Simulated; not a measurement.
# SrO: lattice thermal conductivity, RTA xx against temperature, fitted and tested on a withheld row

The database entry behind the starting cell differs from later determinations by our own check (about 0.5 % short), so it need not match the best structure at ambient conditions.

System: SrO, 1 Sr and 1 O in the cell, space group Fm-3m. Cell as run: a = 3.581, b = 3.581, c = 3.581 Å, angles 60.0, 60.0, 60.0°, 2 atoms. From the study “Phonon transport in SrO (Fm-3m)”.

Method: DFT LDA, scalar-relativistic, plane waves, PAW; PAW set soft_1. Settings shared by all rows: cutoff 420 eV, 8×8×8 k-mesh, fixed occupations, search for lower states off, third order supercell 4×4×4, pair cutoff 5.215 Å, distances inside cutoff 4, atoms in the supercell 128, q-mesh of the transport sums 21×21×21, isotopes natural, dipole term asked on, 4×4×4 supercell, PAW set soft 1. The program's warnings: rigid motions undeclared and third order batch solves more supercells. A measured thermal conductivity near room temperature is 12 W/m/K (arXiv:1611.05714); the calculated 14.9 W/m/K differs by +24 %. The relaxed cell is 4 % smaller in volume than the database cell, which stiffens most phonons and usually raises κ; no run here tested that. Four-phonon, defect and boundary scattering, which are left out, would lower the calculated value; thermal expansion is left out too. The conductivities include the coherence part between close branches; the shares for grains, isotopes, branches and paths are of the relaxation-time populations alone.

Results; the value marked ? is withheld:

| temperature (K) | lattice thermal conductivity, RTA xx (W/m/K) |
| --- | --- |
| 100 | 61.74 |
| 150 | 33.58 |
| 200 | 23.26 |
| 300 | 14.66 |
| 400 | 10.81 |
| 500 | ? |
| 600 | 7.18 |
| 800 | 5.43 |

**Question.** What lattice thermal conductivity, RTA xx should the row at temperature = 500 K hold? Fit a suitable law to the other rows.

**Law.** When phonons scatter mainly on other phonons, their number grows with T and κ falls roughly as 1/T at high temperature, a straight line of ln κ against ln T. Only rows from 300 K up are used. In symbols, ln κ = c0 + c1 ln T, with lattice thermal conductivity, RTA xx in W/m/K.

**Fit.** Least squares on 4 rows: the means are 6.1942 for ln T and 2.1822 for ln κ; the sums about the means are Sxx = 0.563159 and Sxy = -0.57001. So c1 = Sxy/Sxx = -1.0122 and c0 = 2.1822 − c1 × 6.1942 = 8.4518.

| temperature (K) | ln T | ln κ | computed | fit | computed − fit |
| --- | --- | --- | --- | --- | --- |
| 300 | 5.7038 | 2.6851 | 14.66 | 14.562 | 0.098 |
| 400 | 5.9915 | 2.3805 | 10.81 | 10.883 | -0.073 |
| 600 | 6.3969 | 1.9713 | 7.18 | 7.220 | -0.040 |
| 800 | 6.6846 | 1.6919 | 5.43 | 5.396 | 0.034 |

The exponent is c1 = -1.01, against −1 for the simple law.

**Prediction.** At temperature = 500 K, ln T = 6.2146, the fit gives ln κ = 2.1614, so the law predicts 8.683 W/m/K. The computed value is 8.61 W/m/K, 0.073 below the prediction (0.8 % of it). The row lies between fitted rows, so this is an interpolation.

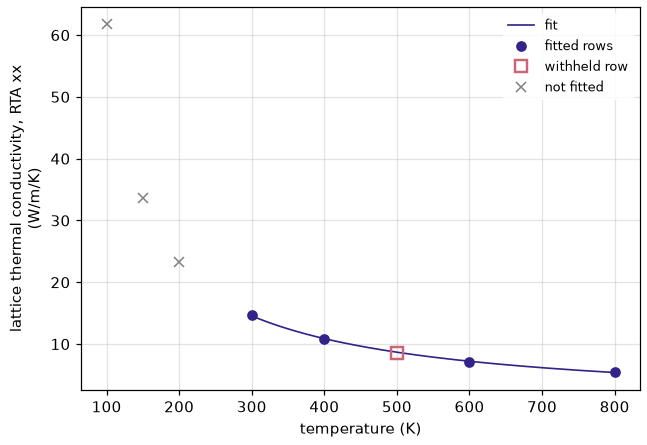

The rows, the fitted law and the withheld row.

Measured cost: 2.9 min on 1 × NVIDIA GB200 (shared by up to 2 runs) with 18 threads of Arm Neoverse V2, shared host (finite-displacement phonons and thermal conductivity, LDA, SrO, 2 atoms in the unit cell, k-mesh 8×8×8, cutoff 420 eV, supercell 4×4×4, third-order supercell 4×4×4, dense mesh 21×21×21).

[Hosts, paths, dates, database ids (printed as entryN), source tags and the programs' standing remarks are cut or masked in the printed files.]

[A step with changed settings may run another functional than the one named; its input shows which.]
